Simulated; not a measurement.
# Two ways to exchange couplings in EuO

EuO, cubic, space group Fm3̄m (No. 225); a = 5.144 Å. Both sets of couplings belong to the same ferromagnetic state, computed with PBE+U (a plane-wave cutoff of 420 eV and 10 × 10 × 10 k-points), with U = 6 eV on Eu f. One comes from small turns of the moments, whose directions were held while everything else could respond; the other from the magnetic force theorem: the moments turn rigidly by small angles and nothing else responds. Energies follow E = −Σ J(ij) e(i)·e(j) with each pair counted twice, so J > 0 favours parallel moments.

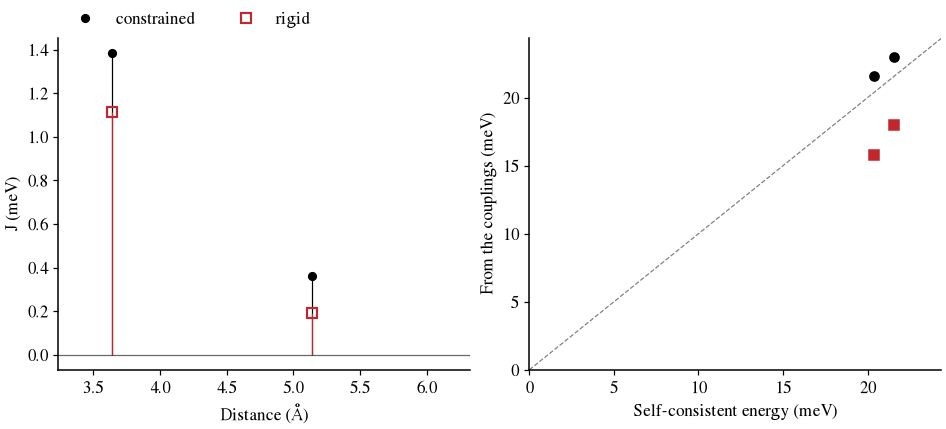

At 3.64 Å, where coupling is strongest, J is 1.38 meV with constrained and 1.11 meV with rigid moments. The second plot sets the energies of two other collinear orders, as the couplings predict them, against self-consistent runs (all per magnetic atom and from this state). The constrained set is off by 1.45 meV at most, the rigid one by 4.56 meV, and the constrained set is closer for every order. Rigid moments are the cheaper approximation; they can miss the size of a coupling and at times its sign. The measured Curie temperature is about 69 K (arXiv:1611.07465).

Run times and hardware (PBE+U, spin-polarised, EuO, cutoff 420 eV), all on 2 threads of Arm Neoverse V1, shared host:

| run | atoms | k-mesh | runs | wall time |
| --- | --- | --- | --- | --- |
| SCF | 4 | 10×10×5 | 1 | 7.4 s |
| SCF | 4 | 10×5×10 | 1 | 10 s |
| SCF, exchange couplings and bands, from a saved state | 2 | 10×10×10 | 2 | 20 s to 5.6 min each |

Each time is that of one step. Some steps read the files of earlier runs, which need not all be listed here.
